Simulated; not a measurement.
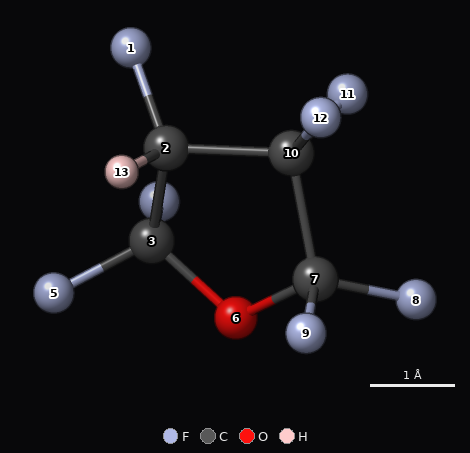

The input geometry (ball-and-stick view, seen at a tilt; atoms are numbered from 1 in the order of the input). Bond lengths as drawn: C–C 1.52 to 1.55 Å, C–F 1.32 to 1.35 Å, C–H 1.09 Å and C–O 1.38 to 1.39 Å.

**Molecular dynamics of C4HF7O (part 1 of 2)**

C4HF7O, computed with RKS PBE/6-31G*.

The geometry comes from this level: PBE0-D4/def2-TZVP. Figures and captions count atoms from 1; the log counts them from 0 in places.

Input file
```yaml
crystal:
  periodic: [false, false, false]
  atoms:
    - {symbol: F, position_ang: [1.351302, 0.305001, -1.808662]}
    - {symbol: C, position_ang: [0.896383, 0.272944, -0.540323]}
    - {symbol: C, position_ang: [-0.226231, 1.286346, -0.279506]}
    - {symbol: F, position_ang: [-0.948081, 1.513631, -1.376043]}
    - {symbol: F, position_ang: [0.231028, 2.463216, 0.149264]}
    - {symbol: O, position_ang: [-1.032809, 0.743412, 0.708163]}
    - {symbol: C, position_ang: [-0.743065, -0.579274, 0.962319]}
    - {symbol: F, position_ang: [-1.866195, -1.278423, 1.008179]}
    - {symbol: F, position_ang: [-0.140296, -0.687972, 2.152079]}
    - {symbol: C, position_ang: [0.216725, -1.039114, -0.168629]}
    - {symbol: F, position_ang: [-0.495466, -1.514664, -1.195939]}
    - {symbol: F, position_ang: [1.063966, -1.986170, 0.242278]}
    - {symbol: H, position_ang: [1.712938, 0.466167, 0.161519]}
basis:
  gaussian: {orbitals: "6-31G*"}
hamiltonian: {xc: {name: PBE}}
md: {timestep: 2 fs, n_steps: 20, ensemble: nve, temperature: 500, initial_velocities: maxwell_boltzmann, seed: 748}
```

Run on 4 CPU threads, shared host.

Launch command:
```bash
dft run in.yaml --threads 4 --pin off --events-out ev --progress --plain --max-ram 66560MiB --backend cpu
```

What the program printed
```
Functional definition: PBE
  name "PBE"
  cite "Perdew, Burke & Ernzerhof, Phys. Rev. Lett. 77, 3865 (1996) doi:10.1103/PhysRevLett.77.3865"
  parent pbe
  parameter kappa = 0.804
  parameter beta = 0.06672455060314922
  exchange = pbe_x(kappa = kappa, mu = beta*pi^2/3)
  correlation = pbe_c(beta = beta)
1715 factors; their error is unknown
mean field evaluation 1: about -25198.7699 eV, gradient 5.9e1 eV
mean field evaluation 2: about -25190.5357 eV, gradient 9.4e1 eV
mean field evaluation 4: about -25203.8093 eV, gradient 3.7e0 eV
mean field evaluation 8: about -25203.8311 eV, gradient 1.5e-1 eV
mean field evaluation 16: about -25203.6722 eV, gradient 5.3e-3 eV
mean field -25203.67222588 eV, -926.2178706384 hartree, gradient 2.1e-5 eV, S^2 0.000000; 0 other end points of the search recorded, 0 dependent functions left out
the calculation of the forces begins
reference -25203.67224002 eV, -926.2178711583 hartree; 48, 48 occupied and 134, 134 virtual orbitals, 1715 factors
md step     0: t =     0.00 fs  T =   500.0 K  F+E_penalty+E_count = -25203.67222588 eV  E_kin = 0.710930 eV  conserved = -25202.96129588 eV  (31 SCF iters)
these checks for a lower state are left out or cut short: starts, cluster_reference, orbital_swaps, neighbouring_geometries, increment
1715 factors; their error is unknown
mean field -25203.62729169 eV, -926.2162193376 hartree, gradient 1.4e-5 eV, S^2 0.000000; 0 other end points of the search recorded, 0 dependent functions left out
[... from here on the field's lines of each further geometry are left out, up to the last ...]
md step     1: t =     2.00 fs  T =   469.4 K  F+E_penalty+E_count = -25203.62729169 eV  E_kin = 0.667398 eV  conserved = -25202.95989337 eV  (30 SCF iters)
md step     2: t =     4.00 fs  T =   370.6 K  F+E_penalty+E_count = -25203.47808970 eV  E_kin = 0.526884 eV  conserved = -25202.95120619 eV  (30 SCF iters)
md step     3: t =     6.00 fs  T =   286.5 K  F+E_penalty+E_count = -25203.35213623 eV  E_kin = 0.407325 eV  conserved = -25202.94481159 eV  (32 SCF iters)
md step     4: t =     8.00 fs  T =   281.5 K  F+E_penalty+E_count = -25203.34614852 eV  E_kin = 0.400245 eV  conserved = -25202.94590365 eV  (31 SCF iters)
md step     5: t =    10.00 fs  T =   347.9 K  F+E_penalty+E_count = -25203.44665445 eV  E_kin = 0.494657 eV  conserved = -25202.95199711 eV  (31 SCF iters)
md step     6: t =    12.00 fs  T =   419.4 K  F+E_penalty+E_count = -25203.55656766 eV  E_kin = 0.596373 eV  conserved = -25202.96019418 eV  (31 SCF iters)
md step     7: t =    14.00 fs  T =   419.3 K  F+E_penalty+E_count = -25203.55648723 eV  E_kin = 0.596212 eV  conserved = -25202.96027544 eV  (31 SCF iters)
md step     8: t =    16.00 fs  T =   340.4 K  F+E_penalty+E_count = -25203.43868397 eV  E_kin = 0.483943 eV  conserved = -25202.95474067 eV  (30 SCF iters)
md step     9: t =    18.00 fs  T =   235.2 K  F+E_penalty+E_count = -25203.28327496 eV  E_kin = 0.334377 eV  conserved = -25202.94889774 eV  (32 SCF iters)
md step    10: t =    20.00 fs  T =   167.1 K  F+E_penalty+E_count = -25203.18202811 eV  E_kin = 0.237565 eV  conserved = -25202.94446336 eV  (31 SCF iters)
md step    11: t =    22.00 fs  T =   173.9 K  F+E_penalty+E_count = -25203.19557633 eV  E_kin = 0.247201 eV  conserved = -25202.94837577 eV  (31 SCF iters)
md step    12: t =    24.00 fs  T =   223.6 K  F+E_penalty+E_count = -25203.27148027 eV  E_kin = 0.317992 eV  conserved = -25202.95348866 eV  (31 SCF iters)
md step    13: t =    26.00 fs  T =   263.9 K  F+E_penalty+E_count = -25203.33143143 eV  E_kin = 0.375275 eV  conserved = -25202.95615688 eV  (31 SCF iters)
md step    14: t =    28.00 fs  T =   263.3 K  F+E_penalty+E_count = -25203.33130136 eV  E_kin = 0.374309 eV  conserved = -25202.95699212 eV  (32 SCF iters)
md step    15: t =    30.00 fs  T =   219.8 K  F+E_penalty+E_count = -25203.26406109 eV  E_kin = 0.312482 eV  conserved = -25202.95157920 eV  (32 SCF iters)
md step    16: t =    32.00 fs  T =   180.6 K  F+E_penalty+E_count = -25203.20548356 eV  E_kin = 0.256777 eV  conserved = -25202.94870637 eV  (32 SCF iters)
md step    17: t =    34.00 fs  T =   178.5 K  F+E_penalty+E_count = -25203.20273278 eV  E_kin = 0.253794 eV  conserved = -25202.94893885 eV  (32 SCF iters)
md step    18: t =    36.00 fs  T =   214.8 K  F+E_penalty+E_count = -25203.25545456 eV  E_kin = 0.305469 eV  conserved = -25202.94998547 eV  (32 SCF iters)
md step    19: t =    38.00 fs  T =   273.2 K  F+E_penalty+E_count = -25203.34353263 eV  E_kin = 0.388476 eV  conserved = -25202.95505623 eV  (53 SCF iters)
the calculation of the forces begins
reference -25203.39475481 eV, -926.2076737648 hartree; 48, 48 occupied and 134, 134 virtual orbitals, 1715 factors
1715 factors; their error is unknown
mean field evaluation 192: about -25203.3942 eV, gradient 5.2e-1 eV
mean field -25203.39474060 eV, -926.2076732426 hartree, gradient 1.3e-5 eV, S^2 0.000000; 1 other end points of the search recorded, 0 dependent functions left out
the calculation of the forces begins
reference -25203.39475481 eV, -926.2076737648 hartree; 48, 48 occupied and 134, 134 virtual orbitals, 1715 factors
md step    20: t =    40.00 fs  T =   308.0 K  F+E_penalty+E_count = -25203.39474060 eV  E_kin = 0.437886 eV  conserved = -25202.95685504 eV  (51 SCF iters)
```

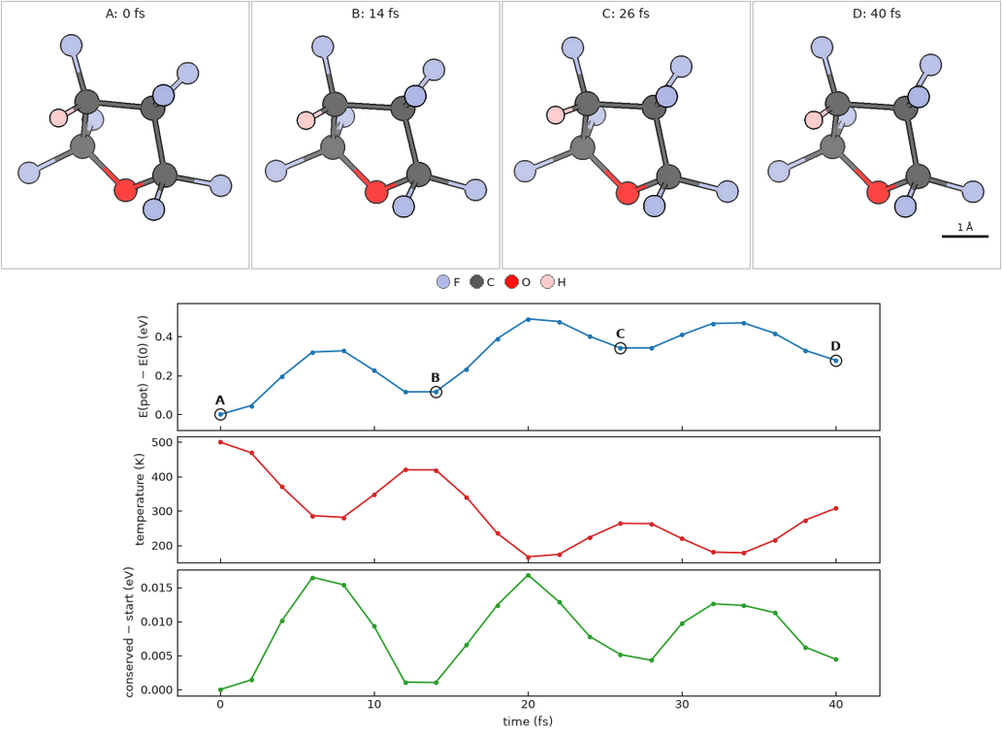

Frames of the molecular dynamics (ball-and-stick, seen at a tilt) above the curves, on which the letters mark them. The trajectory kept here has 21 frames over 40 fs. The temperature starts at 500 K, ranges from 167 to 500 K and averages 224 K over the second half. The potential energy ends 0.277 eV above its first value. The conserved quantity stays within 0.017 eV. After an unweighted best fit of the last frame on the first, the root-mean-square displacement is 0.11 Å, and F11 has moved furthest (0.26 Å).

```
Total energy: -25203.39475481 eV, -926.2076737648 hartree
Atom 0 at     1.295064     0.350020    -1.798424 Å, force     0.606507    -0.092133     0.232822 eV/Å
Atom 1 at     0.901803     0.282853    -0.490415 Å, force    -0.000798    -0.856917     0.572028 eV/Å
Atom 2 at    -0.192634     1.296457    -0.260835 Å, force    -1.279135    -0.553739     0.316084 eV/Å
Atom 3 at    -0.880442     1.421116    -1.405084 Å, force    -0.610570     0.202216    -0.779202 eV/Å
Atom 4 at     0.212262     2.514570     0.078985 Å, force     0.343022     0.681691     0.668114 eV/Å
Atom 5 at    -1.114551     0.773485     0.724428 Å, force     1.282951    -0.720607     0.179315 eV/Å
Atom 6 at    -0.779787    -0.605550     0.996528 Å, force     0.080116     1.106384    -0.903258 eV/Å
Atom 7 at    -1.902890    -1.266278     1.161525 Å, force    -1.104200    -0.698889    -0.159993 eV/Å
Atom 8 at    -0.066146    -0.752698     2.140881 Å, force     0.227490     0.473791     0.246921 eV/Å
Atom 9 at     0.166330    -1.053745    -0.169333 Å, force     1.068021     0.571125    -0.578736 eV/Å
Atom 10 at    -0.352494    -1.411074    -1.374177 Å, force    -0.976020    -0.644789     0.604139 eV/Å
Atom 11 at     0.990677    -2.047454     0.284451 Å, force    -0.193303     0.114941    -0.277328 eV/Å
Atom 12 at     1.702990     0.358668     0.251332 Å, force     0.555917     0.416925    -0.120906 eV/Å
Dipole moment:     0.222536    -0.020831     0.134097 e Å
```

Trajectory as extended XYZ (Å, eV, eV/Å), 21 frames, from step=0 to step=20
```
13
Properties=species:S:1:pos:R:3:forces:R:3 step=0 time_fs=0.0 energy=-25203.67223 temperature=500.0
F     1.3513    0.3050   -1.8087    0.2605   0.0301  -0.9462
C     0.8964    0.2729   -0.5403   -0.0680  -0.0097   0.4102
C    -0.2262    1.2863   -0.2795    0.4224  -0.3981  -0.0128
F    -0.9481    1.5136   -1.3760   -0.5773   0.1045  -0.9817
F     0.2310    2.4632    0.1493    0.4056   0.9694   0.3818
O    -1.0328    0.7434    0.7082   -0.7155   0.5438   0.4928
C    -0.7431   -0.5793    0.9623    0.3798  -0.1162  -0.4962
F    -1.8662   -1.2784    1.0082   -1.0171  -0.6431  -0.0273
F    -0.1403   -0.6880    2.1521    0.5833  -0.0953   0.9855
C     0.2167   -1.0391   -0.1686   -0.0065   0.6001   0.3796
F    -0.4955   -1.5147   -1.1959   -0.6231  -0.2839  -0.8912
F     1.0640   -1.9862    0.2423    0.7046  -0.7560   0.4117
H     1.7129    0.4662    0.1615    0.2512   0.0545   0.2939
13
Properties=species:S:1:pos:R:3:forces:R:3 step=1 time_fs=2.0 energy=-25203.62729 temperature=469.4
F     1.3417    0.3074   -1.8079    0.1139  -0.0307  -0.5763
C     0.8855    0.2809   -0.5267    0.9670   0.2103  -0.0272
C    -0.2031    1.2892   -0.2731   -1.2968  -0.4838  -0.2825
F    -0.9437    1.5074   -1.3816   -0.2199   0.0214  -0.5800
F     0.2351    2.4632    0.1389    0.6119   1.3123   0.5596
O    -1.0377    0.7436    0.7156   -0.1951   0.3050   0.1540
C    -0.7369   -0.6024    0.9606   -0.6940   0.8896  -0.5777
F    -1.8784   -1.2834    1.0245   -0.6324  -0.6017  -0.1742
F    -0.1404   -0.6871    2.1348    0.9577  -0.3284   1.5707
C     0.2078   -1.0226   -0.1663    0.6410  -0.6560   0.3877
F    -0.4831   -1.5059   -1.2037   -0.6238  -0.1405  -0.8459
F     1.0632   -1.9935    0.2472    0.3209  -0.1432   0.1885
H     1.7138    0.5378    0.1551    0.0498  -0.3542   0.2032
13
Properties=species:S:1:pos:R:3:forces:R:3 step=2 time_fs=4.0 energy=-25203.47809 temperature=370.6
F     1.3324    0.3096   -1.8083    0.0061  -0.0662  -0.1802
C     0.8777    0.2896   -0.5133    1.9466   0.2865  -0.3858
C    -0.1842    1.2904   -0.2676   -2.7320  -0.3106  -0.4592
F    -0.9398    1.5013   -1.3884    0.0839  -0.0507  -0.2148
F     0.2404    2.4658    0.1297    0.7118   1.4729   0.6586
O    -1.0430    0.7445    0.7234    0.2340   0.1169  -0.1736
C    -0.7329   -0.6228    0.9570   -1.6707   1.6444  -0.4062
F    -1.8920   -1.2896    1.0405   -0.1910  -0.5029  -0.3221
F    -0.1386   -0.6869    2.1207    1.2174  -0.5162   1.9659
C     0.2009   -1.0082   -0.1627    1.1214  -1.7382   0.1592
F    -0.4719   -1.4974   -1.2131   -0.5497   0.0225  -0.6874
F     1.0630   -2.0011    0.2524    0.0086   0.3559   0.0136
H     1.7166    0.5958    0.1565   -0.1864  -0.7143   0.0320
13
Properties=species:S:1:pos:R:3:forces:R:3 step=3 time_fs=6.0 energy=-25203.35214 temperature=286.5
F     1.3231    0.3118   -1.8091   -0.0210  -0.0619   0.1443
C     0.8762    0.2992   -0.5010    2.2441   0.0424  -0.7986
C    -0.1741    1.2907   -0.2636   -3.5262   0.0177  -0.5210
F    -0.9357    1.4951   -1.3956    0.2705  -0.0952   0.0702
F     0.2471    2.4714    0.1218    0.6543   1.3860   0.6687
O    -1.0478    0.7456    0.7308    0.4828  -0.0004  -0.4395
C    -0.7343   -0.6378    0.9520   -2.2438   2.0810  -0.0360
F    -1.9059   -1.2969    1.0558    0.2064  -0.3627  -0.4526
F    -0.1343   -0.6878    2.1106    1.2811  -0.6318   2.0663
C     0.1976   -0.9994   -0.1585    1.3768  -2.3846  -0.1799
F    -0.4619   -1.4889   -1.2240   -0.4345   0.1527  -0.4786
F     1.0628   -2.0080    0.2577   -0.2039   0.6800  -0.1026
H     1.7123    0.6265    0.1591   -0.0865  -0.8231   0.0591
13
Properties=species:S:1:pos:R:3:forces:R:3 step=4 time_fs=8.0 energy=-25203.34615 temperature=281.5
F     1.3137    0.3138   -1.8095    0.0401  -0.0206   0.3504
C     0.8818    0.3090   -0.4913    1.7325  -0.4400  -1.1738
C    -0.1753    1.2910   -0.2613   -3.4675   0.3036  -0.4884
F    -0.9310    1.4886   -1.4026    0.3148  -0.1013   0.2622
F     0.2552    2.4798    0.1153    0.4330   1.0751   0.6064
O    -1.0514    0.7468    0.7371    0.5126  -0.0424  -0.6107
C    -0.7429   -0.6461    0.9470   -2.2218   2.1876   0.3759
F    -1.9194   -1.3049    1.0703    0.4951  -0.1908  -0.5480
F    -0.1273   -0.6899    2.1047    1.1253  -0.6661   1.8677
C     0.1988   -0.9982   -0.1550    1.3629  -2.4771  -0.4484
F    -0.4528   -1.4800   -1.2358   -0.3113   0.2069  -0.2846
F     1.0623   -2.0135    0.2628   -0.3190   0.8171  -0.1690
H     1.7046    0.6257    0.1640    0.3033  -0.6519   0.2603
13
Properties=species:S:1:pos:R:3:forces:R:3 step=5 time_fs=10.0 energy=-25203.44665 temperature=347.9
F     1.3044    0.3158   -1.8093    0.1705   0.0430   0.4282
C     0.8931    0.3173   -0.4854    0.8941  -0.8717  -1.1988
C    -0.1876    1.2923   -0.2606   -2.5530   0.4004  -0.3788
F    -0.9257    1.4820   -1.4091    0.2158  -0.0638   0.3521
F     0.2642    2.4904    0.1100    0.0791   0.6339   0.5021
O    -1.0538    0.7479    0.7420    0.3282  -0.0110  -0.6709
C    -0.7586   -0.6475    0.9432   -1.5972   1.9772   0.6653
F    -1.9319   -1.3132    1.0836    0.6542   0.0069  -0.5981
F    -0.1181   -0.6934    2.1026    0.7899  -0.6208   1.4670
C     0.2043   -1.0050   -0.1529    1.0477  -2.0370  -0.5375
F    -0.4443   -1.4708   -1.2482   -0.2035   0.1619  -0.1464
F     1.0611   -2.0174    0.2676   -0.3389   0.7698  -0.1937
H     1.7086    0.5999    0.1788    0.5131  -0.3887   0.3098
13
Properties=species:S:1:pos:R:3:forces:R:3 step=6 time_fs=12.0 energy=-25203.55657 temperature=419.4
F     1.2954    0.3179   -1.8082    0.3398   0.1103   0.3769
C     0.9072    0.3228   -0.4833    0.2984  -1.0863  -0.6518
C    -0.2081    1.2949   -0.2610   -1.0405   0.3034  -0.2108
F    -0.9200    1.4752   -1.4149   -0.0040   0.0141   0.3372
F     0.2733    2.5023    0.1058   -0.3473   0.1657   0.3846
O    -1.0554    0.7489    0.7452   -0.0217   0.0863  -0.6223
C    -0.7795   -0.6424    0.9415   -0.5523   1.4864   0.7653
F    -1.9431   -1.3216    1.0957    0.7018   0.2249  -0.6026
F    -0.1073   -0.6981    2.1035    0.3538  -0.5055   0.9970
C     0.2132   -1.0184   -0.1525    0.4722  -1.1768  -0.4698
F    -0.4362   -1.4612   -1.2608   -0.1206   0.0262  -0.0704
F     1.0592   -2.0197    0.2719   -0.2623   0.5458  -0.1767
H     1.7322    0.5593    0.2055    0.1828  -0.1943  -0.0566
```

Cost: the run behind this (13 atoms in its input) took 52 s of wall time on 4 threads of AMD EPYC 7R13. The machine was shared with other jobs. The program was a development build.
